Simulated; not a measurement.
## AlN (F-43m): V_Al-O_N, q = −2

Aim: the structure, spin and electronic states of V_Al-O_N in AlN (F-43m) with charge −2. The model is a cell of 54 host atoms with 1 site emptied and O put on another atom's site.

Program: an electronic-structure code. Level of theory: plane-wave PAW DFT, r2SCAN; relaxation and single points of a defect supercell at fixed charge in a uniform background. Results are calculated unless marked as measured.

### 1. Set-up

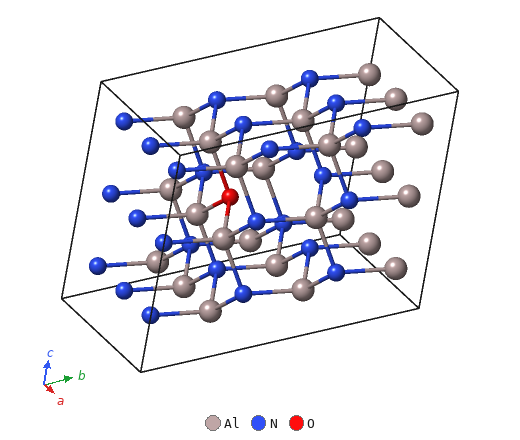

The cell as given, slightly off an axis (aluminium light grey, nitrogen blue, oxygen red).

The cell holds 53 atoms: 26 Al, 26 N and 1 O. Cell: a = 9.269 Å, b = 9.269 Å, c = 9.269 Å, α = 60.0°, β = 60.0°, γ = 60.0°. It derives from AlN (space group F-43m). Nearest the centre at fractional (0.375, 0.542, 0.708): O30 at 0.95 Å, Al29 at 2.38 Å, N34 at 2.38 Å, Al46 at 2.38 Å, Al25 at 2.38 Å, N18 at 2.38 Å, N35 at 2.38 Å, N28 at 3.23 Å. The cell carries charge −2.

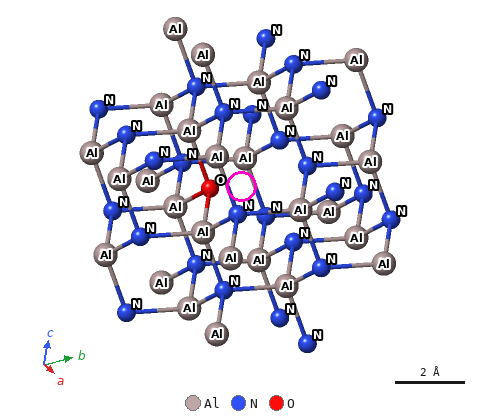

The atoms within 5 Å of the centre. A ring marks the centre wherever it is empty.

As a file:

```xyz
53
Lattice="0.0000 6.5542 6.5542 6.5542 0.0000 6.5542 6.5542 6.5542 0.0000" Properties=species:S:1:pos:R:3 pbc="T T T"
Al    0.0000    0.0000    0.0000
N     1.0924    1.0924    1.0924
Al    2.1847    2.1847    0.0000
N     3.2771    3.2771    1.0924
Al    4.3695    4.3695    0.0000
N     5.4618    5.4618    1.0924
Al    2.1847    0.0000    2.1847
N     3.2771    1.0924    3.2771
Al    4.3695    2.1847    2.1847
N     5.4618    3.2771    3.2771
Al    6.5542    4.3695    2.1847
N     7.6466    5.4618    3.2771
Al    4.3695    0.0000    4.3695
N     5.4618    1.0924    5.4618
Al    6.5542    2.1847    4.3695
N     7.6466    3.2771    5.4618
Al    8.7389    4.3695    4.3695
N     9.8313    5.4618    5.4618
Al    0.0000    2.1847    2.1847
N     1.0924    3.2771    3.2771
Al    2.1847    4.3695    2.1847
N     3.2771    5.4618    3.2771
Al    4.3695    6.5542    2.1847
N     5.4618    7.6466    3.2771
Al    2.1847    2.1847    4.3695
N     3.2771    3.2771    5.4618
Al    4.3695    4.3695    4.3695
N     5.4618    5.4618    5.4618
Al    6.5542    6.5542    4.3695
O     7.6466    7.6466    5.4618
Al    4.3695    2.1847    6.5542
N     5.4618    3.2771    7.6466
Al    6.5542    4.3695    6.5542
N     7.6466    5.4618    7.6466
N     9.8313    7.6466    7.6466
Al    0.0000    4.3695    4.3695
N     1.0924    5.4618    5.4618
Al    2.1847    6.5542    4.3695
N     3.2771    7.6466    5.4618
Al    4.3695    8.7389    4.3695
N     5.4618    9.8313    5.4618
Al    2.1847    4.3695    6.5542
N     3.2771    5.4618    7.6466
Al    4.3695    6.5542    6.5542
N     5.4618    7.6466    7.6466
Al    6.5542    8.7389    6.5542
N     7.6466    9.8313    7.6466
Al    4.3695    4.3695    8.7389
N     5.4618    5.4618    9.8313
Al    6.5542    6.5542    8.7389
N     7.6466    7.6466    9.8313
Al    8.7389    8.7389    8.7389
N     9.8313    9.8313    9.8313
```

The host's dielectric constants go in as inputs: 4.64 for the electrons alone, 8.51 with the ions, computed on the host (DFPT, PBEsol, on the r2SCAN cell), and a cell off the functional's own equilibrium shifts the ionic part.

The cell's shortest repeat is 9.3 Å.

### 2. Relaxation, r2SCAN

Each atom starts 0.05 Å or so off its site in a random direction: a symmetric start keeps its symmetry, and would miss off-centre moves and Jahn–Teller distortions. Forces are taken at one point at (¼, ¼, ¼). The cell holds 2 electrons more than the neutral one, with a uniform background that keeps it neutral on the whole.

qm2.relax/input.yaml

```yaml
crystal:
  lattice:
    - [0.0, 2.18472995, 2.18472995]
    - [2.18472995, 0.0, 2.18472995]
    - [2.18472995, 2.18472995, 0.0]
  atoms:
    - { symbol: Al, position: [0.0, 0.0, 0.0] }
    - { symbol: "N", position: [0.25, 0.25, 0.25] }
  supercell: [3, 3, 3]
  defects: [{ vacancy: 34 }, { substitution: { at: 29, symbol: O } }]
total_charge: -2
basis:
  ecutwfc: 500
  xc_grid: 2
hamiltonian:
  xc: r2scan
  pseudopotentials: { kind: paw, paw: { folder: soft_1 } }
kpoints:
  mp_grid: { grid: [1, 1, 1], shift: [0.25, 0.25, 0.25] }
scf:
  occupations: { method: fixed }
  max_iter: 80
output:
  forces: true
  charged_corrections:
    epsilon: 4.64
    static_epsilon: 8.51
    defect_position: [0.375, 0.541667, 0.708333]
relax:
  f_tol: 0.02
  max_steps: 80
  random_displacement: { amplitude: 0.05, seed: 5153 }
checkpoint:
  write: "../qm2.relax.run"
  compress: false
  write_wavefunctions: true
  write_every: 100000
```

The run is started by

```
$ dft run input.yaml --threads 4 --pin off --max-ram 7536MiB --backend cpu --events-out ev --progress --plain --runs-dir out
```

Numbers of over 12 decimals in the logs are rounded to 6 here.

What it wrote:

```text
[... repeated set-up lines and file paths are left out, and long positions are rounded to six places ...]
Engine: dft, aarch64-unknown-linux-gnu
Pseudopotentials: kind: paw
Pseudopotential: Al, paw, valence charge 3, recommended cutoff 500 eV (meta_gga), soft_1/Al.paw
Pseudopotential: N, paw, valence charge 5, recommended cutoff 500 eV (meta_gga), soft_1/N.paw
Pseudopotential: O, paw, valence charge 6, recommended cutoff 500 eV (meta_gga), soft_1/O.paw
Functional definition: r2SCAN
  parameter k0 = 0.174
  parameter k1 = 0.065
  parameter a1 = 4.9479
  exchange = r2scan_x(k0 = k0, k1 = k1, a1 = a1)
  correlation = r2scan_c
Crystal: 53 atoms, lattice volume = 563.102 Å³
Basis set: ecut = 500 eV, 14331 PW (Γ), exchange–correlation on 144×144×144 points (8 copies of the dense FFT grid, shifted against one another)
Bands: 161, of which v1, the nominal top of the filled ones, is band 108 counted from 1 (107 counted from 0)
Symmetry: 1 space group operations
k-points: 1
Non-local potential: Al, projectors of the file, l = 0: 2, l = 1: 2, l = 2: 1
Non-local potential: N, projectors of the file, l = 0: 2, l = 1: 2, l = 2: 1
Non-local potential: O, projectors of the file, l = 0: 2, l = 1: 2, l = 2: 1
PAW form: soft (Blöchl's): semilocal exchange-correlation on the pseudo side does not see the compensation charge
PAW frozen core: Al, regenerated for the run's functional (the file was generated under x = pbe(κ = 0.804, μ = 0.219515), c = pbe(β = 0.066725))
PAW frozen core: N, regenerated for the run's functional (the file was generated under x = pbe(κ = 0.804, μ = 0.219515), c = pbe(β = 0.066725))
PAW frozen core: O, regenerated for the run's functional (the file was generated under x = pbe(κ = 0.804, μ = 0.219515), c = pbe(β = 0.066725))
PAW one-centre angular grid: Al, 302 points (default); XC on 160 Gauss nodes
PAW one-centre angular grid: N, 302 points (default); XC on 160 Gauss nodes
PAW one-centre angular grid: O, 302 points (default); XC on 160 Gauss nodes
Initial density: superposition of atomic densities (chi_scale 0.1, normalization cell, long waves kept (reshape's long-wave potential 0.27 eV rms))
Initial wavefunctions: pseudopotential atomic-orbital guess
Functional: x = r2scan, c = r2scan; τ floored in thin density (d = 2e-4 eV/Å³)
SCF iter   1: F=—  HF=-24707.072557 eV  |F-HF|=—  |Δ(HF+E_count)|=         —  Δρ=1.27e-1  dr2=1.17e2  dr2_τ=1.37e1  ethr=3.10e-3  ⟨swp⟩=5.0  Hψ=530  notcnv=0  defer=49
preconditioner: auto → Resta (q_TF=auto, 2.326 Å⁻¹)  ε∞=3.3  [insulator: Δε(μ)=3.282 eV  Ē_g=15.088 eV  n_scr=112 (ndim 8)  ℏωp=23.0 eV  f_vac=0.000  ε∞_Penn≈3.3]
SCF iter   2: F=—  HF=-24680.132712 eV  |F-HF|=—  |Δ(HF+E_count)|=    2.69e1  Δρ=4.74e-2  dr2=9.22e0  dr2_τ=2.56e0  ethr=3.10e-3  ⟨swp⟩=4.0  Hψ=395  notcnv=0  defer=49
SCF iter   3: F=—  HF=-24682.148589 eV  |F-HF|=—  |Δ(HF+E_count)|=    2.02e0  Δρ=2.38e-2  dr2=2.27e0  dr2_τ=1.36e-1  ethr=3.10e-3  ⟨swp⟩=2.0  Hψ=281  notcnv=0  defer=49
SCF iter   4: F=—  HF=-24682.425277 eV  |F-HF|=—  |Δ(HF+E_count)|=   2.77e-1  Δρ=8.86e-3  dr2=3.90e-1  dr2_τ=6.19e-2  ethr=1.05e-3  ⟨swp⟩=3.0  Hψ=225  notcnv=0  defer=50
SCF iter   5: F=—  HF=-24682.349998 eV  |F-HF|=—  |Δ(HF+E_count)|=   7.53e-2  Δρ=1.54e-3  dr2=9.91e-3  dr2_τ=1.08e-3  ethr=1.81e-4  ⟨swp⟩=2.0  Hψ=279  notcnv=0  defer=51
SCF iter   6: F=—  HF=-24682.352605 eV  |F-HF|=—  |Δ(HF+E_count)|=   2.61e-3  Δρ=6.40e-4  dr2=2.17e-3  dr2_τ=2.61e-4  ethr=4.59e-6  ⟨swp⟩=2.0  Hψ=222  notcnv=0  defer=51
SCF iter   7: F=—  HF=-24682.352465 eV  |F-HF|=—  |Δ(HF+E_count)|=   1.39e-4  Δρ=1.99e-4  dr2=2.34e-4  dr2_τ=2.03e-5  ethr=1.00e-6  ⟨swp⟩=2.0  Hψ=222  notcnv=0  defer=51
SCF iter   8: F=-24682.352478 eV  HF=-24682.352480 eV  |F-HF|=2.38e-6  |Δ(HF+E_count)|=   1.49e-5  Δρ=4.17e-5  dr2=9.51e-6  dr2_τ=8.14e-7  ethr=4.63e-9  ⟨swp⟩=3.0  Hψ=575  notcnv=0
SCF 1 converged in 8 iterations: F = -24682.352478 eV  dr2 = 9.51e-6
  greatest PAW one-centre occupation: 0.866 electrons in one spin orbital (limit 2), on the O atom at site 29 (counted from 0), in its partial waves of l = 0
relax step   1: F+E_penalty+E_count = -24682.35247807 eV  Δ(F+E_penalty+E_count) = +0.000e0 eV  max|allowed force component| = 3.218e0 eV/Å  Δτ_max = 0.0000 Å  (8 SCF iters, dr2 threshold 1.00e-5 eV, accepted)
[... the SCF cycles and remarks between the steps are left out from here to the last step ...]
relax step   2: F+E_penalty+E_count = -24685.14307628 eV  Δ(F+E_penalty+E_count) = -2.791e0 eV  max|allowed force component| = 1.538e0 eV/Å  Δτ_max = 0.1987 Å  (6 SCF iters, dr2 threshold 1.00e-4 eV, accepted)
relax step   3: F+E_penalty+E_count = -24685.96125602 eV  Δ(F+E_penalty+E_count) = -8.182e-1 eV  max|allowed force component| = 3.044e-1 eV/Å  Δτ_max = 0.0862 Å  (6 SCF iters, dr2 threshold 1.00e-4 eV, accepted)
relax step   4: F+E_penalty+E_count = -24685.98168443 eV  Δ(F+E_penalty+E_count) = -2.043e-2 eV  max|allowed force component| = 7.470e-2 eV/Å  Δτ_max = 0.0185 Å  (5 SCF iters, dr2 threshold 5.79e-6 eV, accepted)
relax step   5: F+E_penalty+E_count = -24685.98022981 eV  Δ(F+E_penalty+E_count) = +1.455e-3 eV  max|allowed force component| = 6.959e-2 eV/Å  Δτ_max = 0.0078 Å  (6 SCF iters, rejected (line search))
SCF iter   1: F=—  HF=-24685.983595 eV  |F-HF|=—  |Δ(HF+E_count)|=         —  Δρ=3.88e-4  dr2=9.18e-4  dr2_τ=3.49e-3  ethr=4.43e-6  ⟨swp⟩=5.0  Hψ=323  notcnv=0  defer=51
SCF iter   2: F=—  HF=-24685.983376 eV  |F-HF|=—  |Δ(HF+E_count)|=   2.19e-4  Δρ=2.13e-4  dr2=2.80e-4  dr2_τ=4.08e-6  ethr=4.25e-7  ⟨swp⟩=3.0  Hψ=277  notcnv=0  defer=51
SCF iter   3: F=—  HF=-24685.983293 eV  |F-HF|=—  |Δ(HF+E_count)|=   8.33e-5  Δρ=6.04e-5  dr2=1.58e-5  dr2_τ=3.30e-6  ethr=1.29e-7  ⟨swp⟩=2.0  Hψ=208  notcnv=0  defer=49
SCF iter   4: F=—  HF=-24685.983053 eV  |F-HF|=—  |Δ(HF+E_count)|=   2.40e-4  Δρ=2.16e-5  dr2=1.55e-6  dr2_τ=1.48e-7  ethr=7.33e-9  ⟨swp⟩=2.0  Hψ=212  notcnv=0  defer=49
SCF iter   5: F=—  HF=-24685.983054 eV  |F-HF|=—  |Δ(HF+E_count)|=   8.92e-7  Δρ=5.60e-6  dr2=1.88e-7  dr2_τ=2.10e-8  ethr=7.20e-10  ⟨swp⟩=2.0  Hψ=196  notcnv=0  defer=49
SCF iter   6: F=-24685.983054 eV  HF=-24685.983054 eV  |F-HF|=9.66e-9  |Δ(HF+E_count)|=   8.63e-9  Δρ=1.70e-6  dr2=1.74e-8  dr2_τ=2.04e-9  ethr=4.63e-11  ⟨swp⟩=4.0  Hψ=464  notcnv=0
SCF 6 converged in 6 iterations: F = -24685.983054 eV  dr2 = 1.74e-8
relax step   6: F+E_penalty+E_count = -24685.98305410 eV  Δ(F+E_penalty+E_count) = -1.370e-3 eV  max|allowed force component| = 9.812e-3 eV/Å  Δτ_max = 0.0032 Å  (6 SCF iters, accepted)
NSCF: frozen V_eff on 1 k-points
the band table was solved once a step of the walk had ended and its energy, with any forces and stress, was formed, with the checks that follow a solve (972 applications of the Hamiltonian). They found nothing against the state; [...]
iter 1 solved again at ethr=8.05e-12 eV; its pass at ethr=3.10e-3 eV (dr2=1.74e-8 eV) is discarded
SCF iter   1: F=—  HF=-24685.983054 eV  |F-HF|=—  |Δ(HF+E_count)|=         —  Δρ=1.70e-6  dr2=1.74e-8  dr2_τ=2.04e-9  ethr=8.05e-12  ⟨swp⟩=1.0  Hψ=450  notcnv=0
SCF iter   2: F=-24685.983054 eV  HF=-24685.983054 eV  |F-HF|=4.73e-10  |Δ(HF+E_count)|=   3.10e-9  Δρ=6.58e-7  dr2=2.85e-9  dr2_τ=2.93e-10  ethr=8.05e-12  ⟨swp⟩=3.0  Hψ=363  notcnv=0
SCF 7 converged in 2 iterations: F = -24685.983054 eV  dr2 = 2.85e-9
NSCF: frozen V_eff on 1 k-points
the band table was solved once a step of the walk had ended and its energy, with any forces and stress, was formed, with the checks that follow a solve (653 applications of the Hamiltonian). They found nothing against the state; [...]
SCF converged after 2 iterations
Free energy (F): -24685.983054 eV
Harris-Foulkes:  -24685.983054 eV  (|F-HF|=4.73e-10)
Internal energy: -24685.983054 eV  (E = F + TS)
E sigma→0 (E₀):  -24685.983054 eV
Fermi energy:    8.122406 eV
--- Per-component energies (eV) ---
  E_band       = 239.009642
  E_kinetic    = 4306.855312
  E_local      = -6038.080084  (includes V_loc(G=0)·N_el)
  E_nonlocal   = 1189.597056
  E_hartree    = 2245.019046
  E_xc         = -2592.341468
  E_vxc        = -3192.251689  (∫ρ·V_xc dr)
  E_paw        = -15898.162647  (= ΣΔE_a)
  E_vpaw       = -688.962740  (= ΣTr[D̂ρ^β])
  E_aug_tail   = 0.000100  (compensation charges beyond the density's cutoff)
  E_vtau       = 171.813614  (kinetic-family band-sum trace: ∫τ·v_τ [+ j·A + Jᵃ·Aᵃ] dr)
  E_ewald      = -7896.506933
  E_core_change = -2.363437  (= ΣΔE_core)
  E_smearing   = -0.000000  (= −TS)
  E_closure    = -0.000000  (closes the sum)
  E_deformation_potential = -33.472455  (in the stress; not in F)
  Σ components = -24685.983054   (vs F -24685.983054, Δ=0.00e0)
--- Forces (eV/Å), atoms counted from 1 ---
  atom   1  Al     0.00031865    -0.00383705     0.00032603
  atom   2  N     -0.00014339     0.00192175     0.00256932
  [... 10 atoms left out ...]
  atom  13  Al    -0.00554830    -0.00219564    -0.00027871
  [... 4 atoms left out ...]
  atom  18  N      0.00399216    -0.00053799    -0.00083506
  [... 6 atoms left out ...]
  atom  25  Al    -0.00323907    -0.00475843     0.00341486
  [... 3 atoms left out ...]
  atom  29  Al    -0.00151270    -0.00579804    -0.00222904
  atom  30  O      0.00543360     0.00970460     0.00638853
  atom  31  Al    -0.00132382    -0.00046136    -0.00065076
  [... 2 atoms left out ...]
  atom  34  N     -0.00014520     0.00047274     0.00079694
  atom  35  N      0.00123752     0.00048652    -0.00026635
  [... 10 atoms left out ...]
  atom  46  Al     0.00320087    -0.00387895    -0.00176961
  [... 5 atoms left out ...]
  atom  52  Al     0.00310793    -0.00198619    -0.00197528
  [... 1 atom left out ...]
  max |Σ_I F_I| component: 2.00e-2 eV/Å
--- Charged-cell corrections in eV (Makov–Payne, q = -2.000 e, ε = 8.510) ---
  F (periodic)     = -24685.983054  (uncorrected; the corrections below are reported, never added to it)
  E_corr1          = +1.183667  (monopole, q²α_M/2εL)
  F Makov-Payne    = -24684.799387  (F + E_corr1; no measured alignment; for a localised charge, not one spread in a band: unchecked)
  no potential alignment in this run, which stands beside a crystal: run the host's input off dft write-host-input, and read the two finished runs by dft place-levels (neither reads a slab, a wire or a sheet, whose cell leaves a vacuum)
--- Band table (eV) ---
  k-point 0: bands = ["-12.7748", "-9.2767", "-8.5661", "-8.2433", [... 153 left out ...] "17.6232", "17.6569", "18.1564", "18.5072"]
--- Relaxed structure (6 steps of the walk, 5 accepted, 0 SCFs on fresh bases) ---
  F+E_penalty+E_count = -24685.98305410 eV   max|allowed force component| = 9.812e-3 eV/Å
  atoms:
    - { symbol: Al, position: [0.000299, -0.001619, -0.000473] }
    - { symbol: N, position: [0.082488, 0.083390, 0.084185] }
    [... 10 atoms left out ...]
    - { symbol: Al, position: [0.001203, 0.670225, -0.006496] }
    [... 4 atoms left out ...]
    - { symbol: N, position: [0.060727, 0.757239, 0.758230] }
    [... 6 atoms left out ...]
    - { symbol: Al, position: [0.332742, 0.333071, 0.000345] }
    [... 3 atoms left out ...]
    - { symbol: Al, position: [0.332680, 0.332855, 0.667396] }
    - { symbol: O, position: [0.427173, 0.382771, 0.761906] }
    - { symbol: Al, position: [0.333900, 0.670185, -0.006504] }
    [... 2 atoms left out ...]
    - { symbol: N, position: [0.423506, 0.757280, 0.395420] }
    - { symbol: N, position: [0.423779, 0.757525, 0.758440] }
    [... 10 atoms left out ...]
    - { symbol: Al, position: [0.665612, 0.333059, 0.667466] }
    [... 5 atoms left out ...]
    - { symbol: Al, position: [0.658835, 0.670150, 0.668580] }
    [... 1 atom left out ...]
```

The job ended after 54 s (4 threads of Arm Neoverse V1, shared host; peak memory 1.2 GiB).

Relaxation path:

```
step  energy less that of the first step (eV)  largest force component (eV/Å)
   1                                   0.0000                          3.2181
   2                                  -2.7906                          1.5379
   3                                  -3.6088                          0.3044
   4                                  -3.6292                          0.0747
   5                                  -3.6278                          0.0696
   6                                  -3.6306                          0.0098
```

Relaxation step 5 was tried and not accepted.

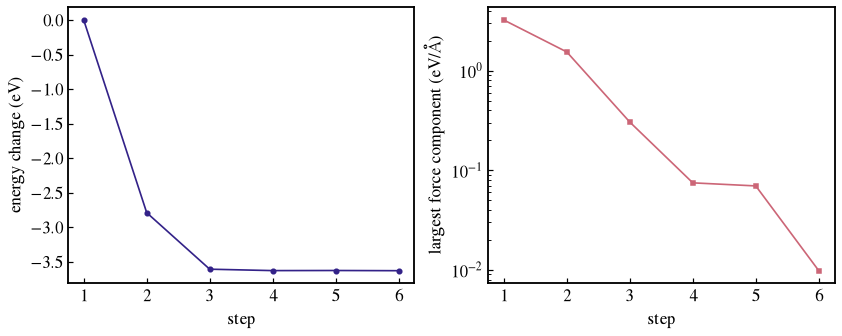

Energy and largest force along the relaxation.

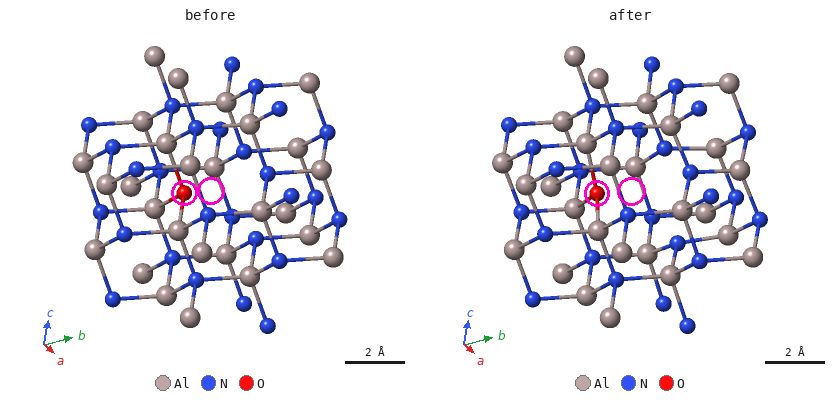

Before and after: the atoms that start within 5 Å of the centre. O30, which moves most, is ringed if it is among them. A ring with no atom in it marks the empty centre.

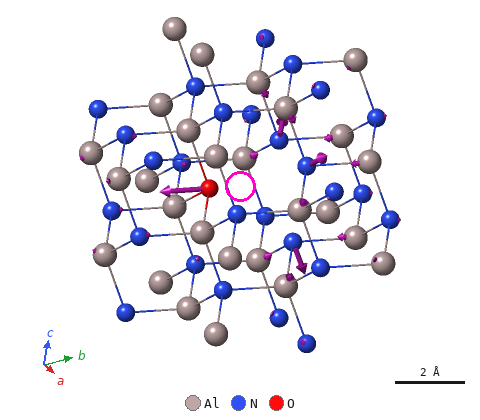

Displacements in the relaxation from the typed sites near the centre, exaggerated, the mean shift taken out; the longest in the cell stands for 0.25 Å. A ring marks the centre wherever it is empty.

The atoms that moved most (Å, from the sites as typed, ahead of the random displacement, the mean shift of all atoms taken out):

```
atom      dx      dy      dz  length
 O30  -0.147   0.146  -0.148   0.255
 N35   0.101   0.101   0.102   0.176
 N34  -0.095  -0.095   0.098   0.166
 N18   0.098  -0.095  -0.095   0.166
Al33   0.038   0.021   0.036   0.056
Al17   0.036   0.021   0.038   0.056
Al31  -0.023  -0.040   0.033   0.056
Al50   0.037  -0.035  -0.023   0.056
```

The largest force component ends at 0.0098 eV/Å, within the tolerance of 0.02 eV/Å. The energy fell by 3.63 eV, counted from the randomly displaced start.

The atoms nearest to the centre after the run:

```
atom  distance (Å)
 O30         1.203
Al46         2.375
Al25         2.384
Al29         2.385
 N34         2.531
 N18         2.539
 N35         2.543
Al50         3.193
Al52         3.194
Al33         3.197
Al31         3.200
Al17         3.203
Al13         3.205
 N45         3.212
 N28         3.213
 N47         3.218
```

(Part 1 of 2 ends here.)

[Logs are printed without paths, hosts, clocks, repeated set-up lines and the standing remarks that a program may print on its own settings, such as how far it seeks lower states.]

[Hosts, paths, dates, database ids (printed as entryN), source tags and the programs' standing remarks are cut or masked in the printed files.]

[A defect's name tells the site on which it was built; relaxed atoms can leave that site.]

[For some hosts the program warned that the k-mesh of the response run may be too coarse for force constants and the static dielectric constant; such warnings are not shown here.]
